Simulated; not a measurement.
# Single-point calculation, with input and output: C$_{2}$H$_{7}$SSb

C$_{2}$H$_{7}$SSb, computed with RKS B2PLYP (frozen core)/def2-TZVPP.

The geometry comes from this level: PBE0-D4/def2-TZVP.

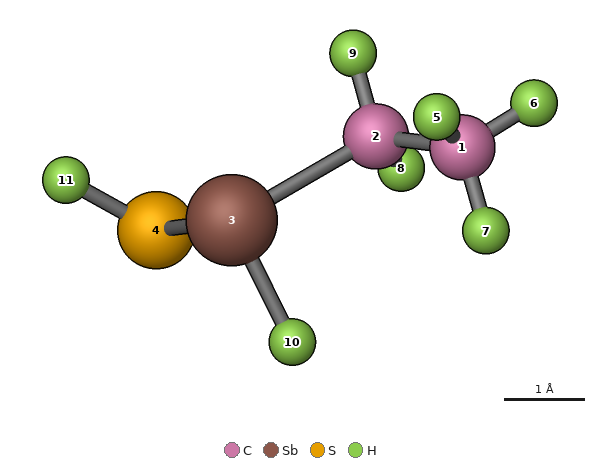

**Figure 1.** The input geometry (ball-and-stick view, seen at a tilt; atoms are numbered from 1 in the order of the input). Sticks mark near contacts. Bond lengths as drawn: C–C 1.52 Å, C–H 1.09 Å, C–Sb 2.17 Å, H–S 1.34 Å, H–Sb 1.71 Å and S–Sb 2.43 Å.

**Input file**
```yaml
crystal:
  periodic: [false, false, false]
  atoms:
    - {symbol: C, position_ang: [0.441842, 1.682858, 0.158536]}
    - {symbol: C, position_ang: [-0.187433, 0.433672, -0.432566]}
    - {symbol: Sb, position_ang: [-0.302011, -1.175802, 1.014125]}
    - {symbol: S, position_ang: [-0.561904, -2.974228, -0.597265]}
    - {symbol: H, position_ang: [-0.114561, 2.050398, 1.025590]}
    - {symbol: H, position_ang: [0.470005, 2.495143, -0.573622]}
    - {symbol: H, position_ang: [1.470374, 1.500527, 0.481283]}
    - {symbol: H, position_ang: [0.376017, 0.058725, -1.288051]}
    - {symbol: H, position_ang: [-1.210975, 0.617167, -0.766631]}
    - {symbol: H, position_ang: [1.402380, -1.344336, 1.066524]}
    - {symbol: H, position_ang: [-1.718333, -3.401226, -0.067325]}
basis:
  gaussian: {orbitals: def2-TZVPP}
hamiltonian: {xc: {name: B2PLYP}}
```

Launch command:
```bash
dft run in.yaml --threads 4 --pin off --events-out ev --progress --plain --max-ram 10444MiB
```

**What the program printed**
```
Functional definition: B2PLYP
  name "B2PLYP"
  cite "Grimme, J. Chem. Phys. 124, 034108 (2006) doi:10.1063/1.2148954"
  cite "Becke, Phys. Rev. A 38, 3098 (1988) doi:10.1103/PhysRevA.38.3098"
  cite "Lee, Yang & Parr, Phys. Rev. B 37, 785 (1988) doi:10.1103/PhysRevB.37.785"
  parameter a = 0.53
  parameter c = 0.27
  exchange = (1 - a)*b88_x + a*exact_x
  correlation = (1 - c)*lyp_c + c*(mp2_os + mp2_ss)
1603 factors; integrals over basis functions are off by at most 9.6e-4 eV
mean field evaluation 1: about -19538.1019 eV, gradient 4.8e1 eV
mean field evaluation 2: about -19538.2225 eV, gradient 4.8e1 eV
mean field evaluation 4: about -19543.7467 eV, gradient 5.1e0 eV
mean field evaluation 8: about -19543.8069 eV, gradient 3.5e-1 eV
mean field evaluation 16: about -19543.8073 eV, gradient 2.4e-4 eV
mean field -19543.80726858 eV, -718.2216698521 hartree, gradient 8.9e-6 eV, S^2 0.000000; 0 other end points of the search recorded, 0 dependent functions left out
11 core orbitals not correlated: weight in the atoms' cores, before any rotation towards them, 1.000 or more for the frozen orbitals, at most 0.000 for the correlated occupied ones
reference -19543.80745213 eV, -718.2216765972 hartree; 18, 18 occupied and 223, 223 virtual orbitals, 1603 factors
second order -29.23409100 eV of doubles, -0.00000000 eV of singles
Total energy: -19551.70065670 eV, -718.5117465150 hartree
```

**Results in brief**

- outcome: converged
- total energy: −19551.7007 eV
- mean-field energy: −19543.8075 eV
- SCF solution under orbital rotations: stable
- hardware: 4 threads of Arm Neoverse V1, 23 GiB of memory available, shared host
- wall time: 6.5 s (CPU time 24 s)
- peak memory: 0.69 GiB
